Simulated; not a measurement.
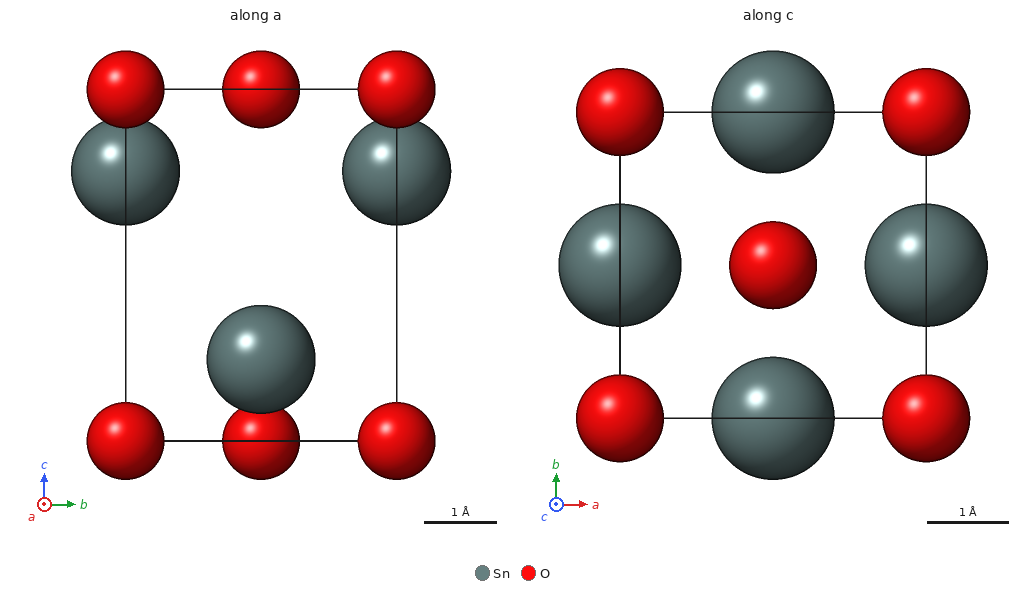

A spheres-only rendering, viewed along the a axis and along the c axis. Lines trace the edges of the conventional unit cell.

SnO, space group P4/nmm (No. 129), a = 3.81 Å, b = 3.81 Å, c = 4.94 Å, α = 90.00°, β = 90.00°, γ = 90.00°.

Electronic-structure method: DFT r2SCAN, scalar-relativistic, plane waves, PAW. Parameters: a 500 eV plane-wave basis, 10×10×8 k-mesh, Gaussian smearing of 0.05 eV, no spin polarisation.

### Classify it as metallic or gapped, with the value.

A semiconductor at this level, with a gap of 0.38 eV on the k-mesh (the true edges may lie between mesh points, so the gap can be somewhat smaller).

The structure comes from a structure as deposited in the Crystallography Open Database. It was relaxed at fixed volume with DFT r2SCAN, scalar-relativistic, plane waves, PAW.

The r2SCAN fixed-volume relaxation behind this (4 atoms in its input) took 25 s of wall time on 4 threads of Arm Neoverse V2, with a peak memory of 0.66 GiB. The host was shared with other jobs. The program was a development build.
